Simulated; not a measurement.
# V_S-Al_Cd (+2) in a 54-atom cell of CdS (F-43m)

Wanted: the geometry of V_S-Al_Cd at charge +2 in CdS (F-43m), and the states that it brings. We take a cell of 54 host atoms with 1 site emptied and Al put on another atom's site.

Main program and level: unnamed code; plane-wave PAW DFT, r2SCAN; relaxation and single points of a defect supercell at fixed charge in a uniform background.

### 1. Set-up

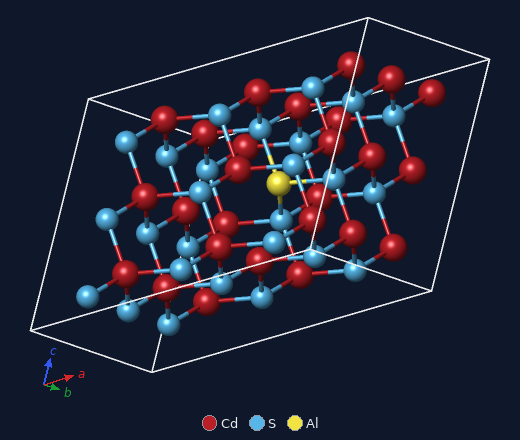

The starting structure, seen slightly off an axis (cadmium red, sulfur blue, aluminium yellow).

The cell holds 53 atoms: 26 Cd, 26 S and 1 Al. Cell: a = 12.471 Å, b = 12.471 Å, c = 12.471 Å, α = 60.0°, β = 60.0°, γ = 60.0°. It derives from CdS (space group F-43m). Nearest the centre at fractional (0.292, 0.625, 0.625): Al34 at 1.27 Å, Cd28 at 3.20 Å, Cd16 at 3.20 Å, Cd32 at 3.20 Å, S15 at 3.20 Å, S11 at 3.20 Å, S27 at 3.20 Å, S21 at 4.35 Å. The cell carries charge +2.

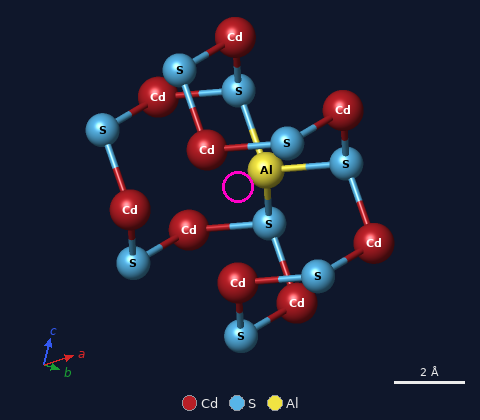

The atoms within 5 Å of the centre. A ring marks the centre wherever it is empty.

Known beforehand: the electronic dielectric constant, 6.49, and the static one, 10.34, computed on the host (DFPT, PBEsol, on the r2SCAN cell), and a cell off the functional's own equilibrium shifts the ionic part.

The cell's shortest repeat is 12.5 Å.

The run is spin-polarised, with the moment locked to 1 μB.

### 2. Relaxation, r2SCAN

Random displacements of about 0.05 Å break the site symmetry at the start, so that the relaxation can reach a distorted minimum if there is one. Forces are taken at one point at (¼, ¼, ¼). The cell holds 2 electrons fewer than the neutral one, with a uniform background that keeps it neutral on the whole. The electron count is odd, so at least one spin is unpaired; this run locks the moment at 1 μB.

qp2_M1.relax/input.yaml

```yaml
crystal:
  lattice:
    - [0.0, 8.81802968, 8.81802968]
    - [8.81802968, 0.0, 8.81802968]
    - [8.81802968, 8.81802968, 0.0]
  atoms:
    - { symbol: Cd, position: [0.0, 0.0, 0.0] }
    - { symbol: S, position: [0.25, 0.25, 0.25] }
    - { symbol: Cd, position: [0.0, 0.0, 0.33333333] }
    - { symbol: S, position: [0.25, 0.25, 0.58333333] }
    - { symbol: Cd, position: [0.0, 0.0, 0.66666667] }
    - { symbol: S, position: [0.25, 0.25, 0.91666667] }
    - { symbol: Cd, position: [0.0, 0.33333333, 0.0] }
    - { symbol: S, position: [0.25, 0.58333333, 0.25] }
    - { symbol: Cd, position: [0.0, 0.33333333, 0.33333333] }
    - { symbol: Cd, position: [0.0, 0.33333333, 0.66666667] }
    - { symbol: S, position: [0.25, 0.58333333, 0.91666667] }
    - { symbol: Cd, position: [0.0, 0.66666667, 0.0] }
    - { symbol: S, position: [0.25, 0.91666667, 0.25] }
    - { symbol: Cd, position: [0.0, 0.66666667, 0.33333333] }
    - { symbol: S, position: [0.25, 0.91666667, 0.58333333] }
    - { symbol: Cd, position: [0.0, 0.66666667, 0.66666667] }
    - { symbol: S, position: [0.25, 0.91666667, 0.91666667] }
    - { symbol: Cd, position: [0.33333333, 0.0, 0.0] }
    - { symbol: S, position: [0.58333333, 0.25, 0.25] }
    - { symbol: Cd, position: [0.33333333, 0.0, 0.33333333] }
    - { symbol: S, position: [0.58333333, 0.25, 0.58333333] }
    - { symbol: Cd, position: [0.33333333, 0.0, 0.66666667] }
    - { symbol: S, position: [0.58333333, 0.25, 0.91666667] }
    - { symbol: Cd, position: [0.33333333, 0.33333333, 0.0] }
    - { symbol: S, position: [0.58333333, 0.58333333, 0.25] }
    - { symbol: Cd, position: [0.33333333, 0.33333333, 0.33333333] }
    - { symbol: S, position: [0.58333333, 0.58333333, 0.58333333] }
    - { symbol: Cd, position: [0.33333333, 0.33333333, 0.66666667] }
    - { symbol: S, position: [0.58333333, 0.58333333, 0.91666667] }
    - { symbol: Cd, position: [0.33333333, 0.66666667, 0.0] }
    - { symbol: S, position: [0.58333333, 0.91666667, 0.25] }
    - { symbol: Cd, position: [0.33333333, 0.66666667, 0.33333333] }
    - { symbol: S, position: [0.58333333, 0.91666667, 0.58333333] }
    - { symbol: Al, position: [0.33333333, 0.66666667, 0.66666667] }
    - { symbol: S, position: [0.58333333, 0.91666667, 0.91666667] }
    - { symbol: Cd, position: [0.66666667, 0.0, 0.0] }
    - { symbol: S, position: [0.91666667, 0.25, 0.25] }
    - { symbol: Cd, position: [0.66666667, 0.0, 0.33333333] }
    - { symbol: S, position: [0.91666667, 0.25, 0.58333333] }
    - { symbol: Cd, position: [0.66666667, 0.0, 0.66666667] }
    - { symbol: S, position: [0.91666667, 0.25, 0.91666667] }
    - { symbol: Cd, position: [0.66666667, 0.33333333, 0.0] }
    - { symbol: S, position: [0.91666667, 0.58333333, 0.25] }
    - { symbol: Cd, position: [0.66666667, 0.33333333, 0.33333333] }
    - { symbol: S, position: [0.91666667, 0.58333333, 0.58333333] }
    - { symbol: Cd, position: [0.66666667, 0.33333333, 0.66666667] }
    - { symbol: S, position: [0.91666667, 0.58333333, 0.91666667] }
    - { symbol: Cd, position: [0.66666667, 0.66666667, 0.0] }
    - { symbol: S, position: [0.91666667, 0.91666667, 0.25] }
    - { symbol: Cd, position: [0.66666667, 0.66666667, 0.33333333] }
    - { symbol: S, position: [0.91666667, 0.91666667, 0.58333333] }
    - { symbol: Cd, position: [0.66666667, 0.66666667, 0.66666667] }
    - { symbol: S, position: [0.91666667, 0.91666667, 0.91666667] }
  host:
    repeats: [3, 3, 3]
    atoms:
      - { symbol: Cd, position: [0.0, 0.0, 0.0] }
      - { symbol: S, position: [0.75, 0.75, 0.75] }
total_charge: 2
basis:
  ecutwfc: 500
  xc_grid: 2
hamiltonian:
  xc: r2scan
  pseudopotentials: { kind: paw, paw: { folder: soft_1 } }
kpoints:
  mp_grid: { grid: [1, 1, 1], shift: [0.25, 0.25, 0.25] }
magnetization:
  spin_polarized: true
  initial_magnetization: 1
  spin_locking: { lock_magnetization: hard }
scf:
  occupations: { method: fixed }
  max_iter: 100
output:
  forces: true
  charged_corrections:
    epsilon: 6.49
    static_epsilon: 10.34
    defect_position: [0.291667, 0.625, 0.625]
relax:
  f_tol: 0.02
  max_steps: 80
  random_displacement: { amplitude: 0.05, seed: 8425 }
checkpoint:
  write: "../qp2_M1.relax.run"
  compress: false
  write_wavefunctions: true
  write_every: 100000
```

Launch:

```
> dft run input.yaml --threads 32 --pin off --max-ram 56524MiB --backend cuda --events-out ev --progress --plain --runs-dir out --max-vram 78GiB
```

What it wrote:

```text
Warning: This run holds its total moment fixed (magnetization.spin_locking.lock_magnetization: hard) and mixes its density by anderson or broyden (scf.mixing.algorithm, typed or taken by auto). Slabs  [...]
Engine: dft, aarch64-unknown-linux-gnu
[...]
Pseudopotential: Cd, paw, valence charge 20, recommended cutoff 500 eV (meta_gga), soft_1/Cd.paw
Pseudopotential: S, paw, valence charge 6, recommended cutoff 500 eV (meta_gga), soft_1/S.paw
Pseudopotential: Al, paw, valence charge 3, recommended cutoff 500 eV (meta_gga), soft_1/Al.paw
Functional definition: r2SCAN
[...]
Crystal: 53 atoms, lattice volume = 1371.338 Å³
Basis set: ecut = 500 eV, 34717 PW (Γ), exchange–correlation on 192×192×192 points (8 copies of the dense FFT grid, shifted against one another)
[...]
SCF iter   1: F=—  HF=-239120.637118 eV  |F-HF|=—  |Δ(HF+E_count)|=         —  Δρ=2.05e-2 (↑1.92e-2 ↓2.05e-2)  dr2=2.08e1  dr2_τ=7.83e-2  dr2_m=2.05e-2  M=1.000 μB ∫|m|=1.029 μB  β_m=1.20  ethr=3.08e- [...]
[...]
spin=Collinear: Resta preconditioning applied to the charge; magnetization (m = ρ↑ − ρ↓) channel mixes plain (no charge-response kernel on spin).
SCF iter   2: F=—  HF=-239117.820529 eV  |F-HF|=—  |Δ(HF+E_count)|=    2.82e0  Δρ=1.23e-2 (↑1.23e-2 ↓1.22e-2)  dr2=8.31e0  dr2_τ=1.19e-1  dr2_m=1.26e-3  M=1.000 μB ∫|m|=1.099 μB  β_m=1.20  ethr=3.08e- [...]
[...]
SCF 1 converged in 12 iterations: F = -239117.635864 eV  dr2 = 1.37e-6
[...]
SCF 2 converged in 9 iterations: F = -239119.274232 eV  dr2 = 1.99e-5
[...]
SCF 7 converged in 10 iterations: F = -239119.556845 eV  dr2 = 3.00e-8
[...]
SCF 8 converged in 2 iterations: F = -239119.556845 eV  dr2 = 1.91e-8
[...]
--- Relaxed structure (7 steps of the walk, 7 accepted, 0 SCFs on fresh bases) ---
[...]
```

The job ended after 14 s (1 × NVIDIA GB200 with 32 threads of Arm Neoverse V2, shared host; peak memory 3.2 GiB).

Relaxation path:

```csv
step,energy less that of the first step (eV),largest force component (eV/Å)
1,0.0000,1.4868
2,-1.6384,0.5324
3,-1.8601,0.2990
4,-1.8985,0.1484
5,-1.9077,0.0831
6,-1.9186,0.0304
7,-1.9210,0.0165
```

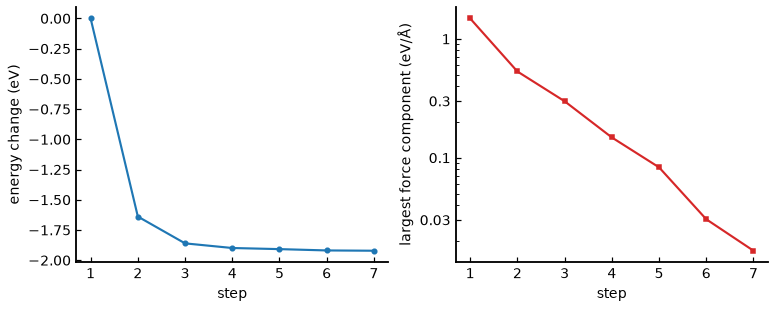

Energy and largest force along the relaxation.

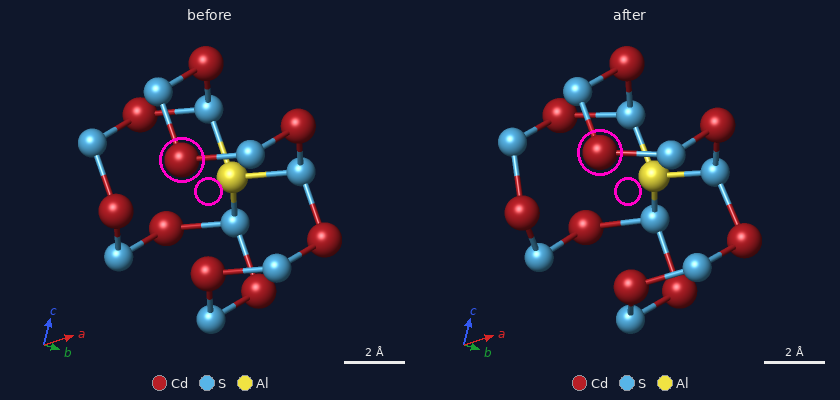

Before and after: the atoms that start within 5 Å of the centre. Cd28, which moves most, is ringed if it is among them. A ring with no atom in it marks the empty centre.

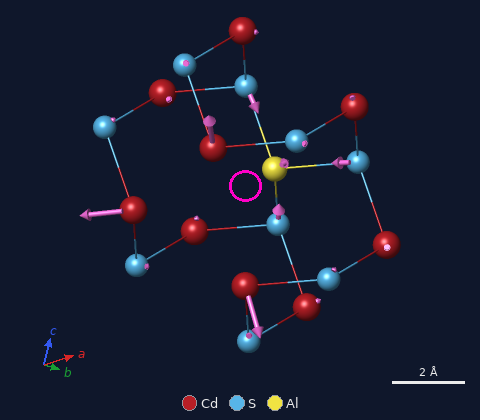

Displacements in the relaxation from the typed sites near the centre, exaggerated, the mean shift taken out; the longest in the cell stands for 0.47 Å. A ring marks the centre wherever it is empty.

The atoms that moved most (Å, from the sites as typed, ahead of the random displacement, the mean shift of all atoms taken out):

```csv
atom,dx,dy,dz,length
Cd28,-0.284,0.244,-0.284,0.470
Cd32,-0.284,-0.283,0.244,0.469
Cd16,0.244,-0.283,-0.282,0.468
S27,0.145,-0.115,-0.113,0.217
S11,-0.114,-0.114,0.144,0.216
S15,-0.114,0.144,-0.114,0.216
Al34,0.073,0.073,0.072,0.126
S8,-0.048,-0.048,-0.037,0.077
```

The largest force component ends at 0.0165 eV/Å, within the tolerance of 0.02 eV/Å. The energy fell by 1.92 eV, counted from the randomly displaced start.

The atoms nearest to the centre after the run:

```
atom  distance (Å)
Al34         1.397
 S27         3.013
 S15         3.014
 S11         3.015
Cd32         3.652
Cd16         3.653
Cd28         3.654
 S21         4.326
 S13         4.326
 S25         4.327
  S6         4.329
 S47         4.329
 S51         4.329
Cd46         4.340
Cd50         4.340
Cd20         4.340
```

### 3. Single point on the relaxed structure

The relaxed structure is kept and the sampling changed to a 2×2×2 shifted mesh. This run also reports how far each state near the gap is spread, and the spin density at the nuclei.

The sampling is now a 2×2×2 shifted mesh.

qp2_M1.point/input.yaml

```yaml
crystal:
  checkpoint: "../qp2_M1.relax.run"
  host: checkpoint
total_charge: 2
basis:
  ecutwfc: 500
  xc_grid: 2
hamiltonian:
  xc: r2scan
  pseudopotentials: { kind: paw, paw: { folder: soft_1 } }
kpoints:
  mp_grid: { grid: [2, 2, 2], shift: [0.5, 0.5, 0.5] }
magnetization:
  spin_polarized: true
  initial_magnetization: 1
  spin_locking: { lock_magnetization: hard }
scf:
  occupations: { method: fermi_dirac, width: 0.01 }
  max_iter: 100
output:
  forces: true
  eigenvalues: true
  charged_corrections:
    epsilon: 6.49
    static_epsilon: 10.34
    defect_position: [0.291667, 0.625, 0.625]
  eigenstates: { localisation: true }
  populations: true
  efg: {}
checkpoint:
  read: "../qp2_M1.relax.run"
  write: "../qp2_M1.point.run"
  compress: false
  write_wavefunctions: false
  write_every: 100000
```

What it wrote:

```text
[...]
crystal.checkpoint: the structure is that of <dir>, a `relax` run, at its step 7: its result, under r2scan at a charge of 2 e; 53 atoms read, 0 with a starting moment; crystal.structure_sha256 for thi [...]
Cd: output.efg is read without spin–orbit coupling, which moves field gradients at and beside such atoms by some per cent and up to a factor of two; PAW files take it under magnetization.noncollinear  [...]
[...]
Crystal: 53 atoms, lattice volume = 1371.338 Å³
Basis set: ecut = 500 eV, 34717 PW (Γ), exchange–correlation on 192×192×192 points (8 copies of the dense FFT grid, shifted against one another)
Bands: 407, of which v1, the nominal top of the filled ones, is band 339 counted from 1 (338 counted from 0)
[...]
k-points: 4 of 8 (time reversal used)
[...]
SCF 1 converged in 12 iterations: F = -239121.027577 eV  dr2 = 2.44e-8
[...]
SCF converged after 12 iterations
[...]
--- Löwdin populations: 53 sites ---
[...]
spilling = 0.006933 (of n_electrons = 677.000000)
[...]
```

It took 11 s on 1 × NVIDIA GB200 with 32 threads; peak memory 3.7 GiB; 2.4 min of CPU time.

Under r2SCAN at a 2×2×2 shifted mesh the largest force component on this structure is 0.15 eV/Å, so it isn't at rest in these settings.

States next to the filling edge at the first k-point, on the run's own zero (eigenstates.tsv). The participation number counts the atoms that a state is spread over, of 53; bands count from 0.

```
spin  band  energy (eV)  occupation  participation  largest share on  share
down   332        5.476        1.00           30.9               S19   0.06
down   333        5.532        1.00           28.5               S37   0.07
down   334        5.579        1.00           32.5               S37   0.06
down   335        5.579        1.00           32.5               S39   0.06
down   336        5.927        1.00           29.4               S19   0.06
down   337        5.927        1.00           29.4               S41   0.07
down   338        7.781        0.00           36.2              Al34   0.08
down   339        8.666        0.00           18.1              Al34   0.14
down   340        9.063        0.00           35.5              Al34   0.10
down   341        9.417        0.00           25.5              Cd32   0.11
down   342        9.417        0.00           25.5              Cd28   0.14
  up   333        5.522        1.00           27.5               S37   0.08
  up   334        5.574        1.00           32.3               S37   0.06
  up   335        5.574        1.00           32.3               S39   0.06
  up   336        5.923        1.00           29.2               S19   0.07
  up   337        5.923        1.00           29.2               S41   0.07
  up   338        7.112        1.00            5.6              Al34   0.40
  up   339        8.160        0.00           35.7              Al34   0.11
  up   340        8.884        0.00           25.8              Cd16   0.09
  up   341        9.332        0.00           38.9              Al34   0.05
  up   342        9.393        0.00           24.7              Cd16   0.12
  up   343        9.393        0.00           24.7              Cd28   0.14
```

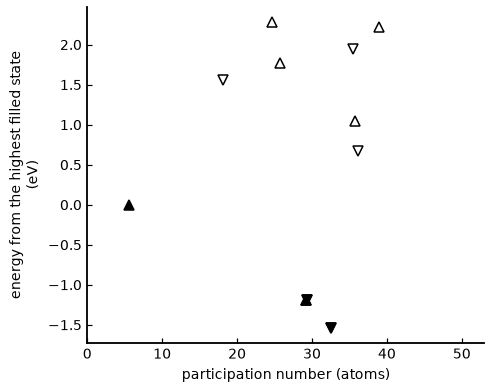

States next to the filling edge at the first k-point: energy against spread. Filled marks are occupied, open marks empty; triangles up and down are the spins.

Under r2SCAN at the first k-point of a 2×2×2 shifted mesh, the highest filled state is spin up, spread over 6 of 53 atoms, and the lowest empty one, 0.67 eV above it, is spin down, spread over 36 of 53 atoms.

The largest moments in the atoms' spheres: Al34 0.12, S15 0.03, S11 0.03, S27 0.03, S8 0.01, S45 0.01 μB.

Isotropic hyperfine couplings from the contact spin densities (Fermi contact term with core polarisation, no dipolar part), the largest:

| atom | isotope | distance from the centre (Å) | contact spin density (e/Å³) | A (MHz) |
| --- | --- | --- | --- | --- |
| Al34 | 27Al | 1.40 | 4.39 | 759.0 |
| Cd22 | 111Cd | 5.21 | 1.42 | -200.6 |
| Cd52 | 111Cd | 5.21 | 1.42 | -200.5 |
| Cd30 | 111Cd | 5.21 | 1.42 | -200.1 |
| Cd16 | 111Cd | 3.65 | 0.359 | -50.6 |
| Cd32 | 111Cd | 3.65 | 0.357 | -50.3 |
| Cd28 | 111Cd | 3.65 | 0.355 | -50.0 |
| Cd40 | 111Cd | 6.68 | 0.327 | -46.2 |
| Cd18 | 111Cd | 6.68 | 0.327 | -46.2 |
| Cd48 | 111Cd | 6.68 | 0.327 | -46.2 |

From the caveats of place-levels on the r2SCAN run of this state at a 2×2×2 shifted mesh, each cut to its opening words:

- charge +2 (1 μB): it parts from the run at its places by a charge that spreads by about 2.4 Å along one vector (1.8 Å or more is wide), by its potential at epsilon 6.49, taken [...]
- charge +2 (1 μB): flagged: stability check not made

### 4. Results

```json
{
 "charge": "+2",
 "total moment": "1.00 μB, locked in the input",
 "energy gained in the first finished relaxation of this state as set up": "1.92 eV, from the randomly displaced start",
 "largest displacement from the ideal sites": "0.47 Å",
 "atoms nearest to the centre": "Al 1.40, S 3.01, S 3.01, S 3.02, Cd 3.65, Cd 3.65, Cd 3.65 Å",
 "highest filled state at the first k-point": "spin up, spread over 6 of 53 atoms",
 "lowest empty state at the first k-point": "0.67 eV above it, spin down, spread over 36 of 53 atoms"
}
```

In words: At charge +2 the cell relaxes by 1.92 eV from its start (a figure that depends in part on that start) in its first finished relaxation; after the last one (r2SCAN) atoms stand up to 0.47 Å from the ideal sites; at the first k-point the highest filled state is spread over 6 of 53 atoms and the lowest empty one lies 0.67 eV above it. place-levels (r2SCAN) holds charge +2 at 1 μB, and puts (+3/+2) at 0.95 eV (no change of the lowest state) and (+2/+1) at 0.55 eV (no change of the lowest state) above the valence top, with a gap of 1.54 eV. The energy fell by 1.921 eV from the randomly displaced start; against the sites as typed, Cd28 ends farthest off, by 0.47 Å, once the mean shift is taken out. Against a neutral run at the same places, place-levels reads the difference in charge as wide (2.45 Å where it is widest against the cell, wide from 1.76 Å); the carrier so read can be that of either run. Limits: r2SCAN makes the gap too small and tends to spread out bound carriers; spin–orbit coupling, which can matter with heavy atoms, is left out; force components of up to 0.15 eV/Å remain in a run at the final settings.

[Logs are printed without paths, hosts, clocks, repeated set-up lines and the standing remarks that a program may print on its own settings, such as how far it seeks lower states.]

[Hosts, paths, dates, database ids (printed as entryN), source tags and the programs' standing remarks are cut or masked in the printed files.]

[A defect's name tells the site on which it was built; relaxed atoms can leave that site.]

[For some hosts the program warned that the k-mesh of the response run may be too coarse for force constants and the static dielectric constant; such warnings are not shown here.]
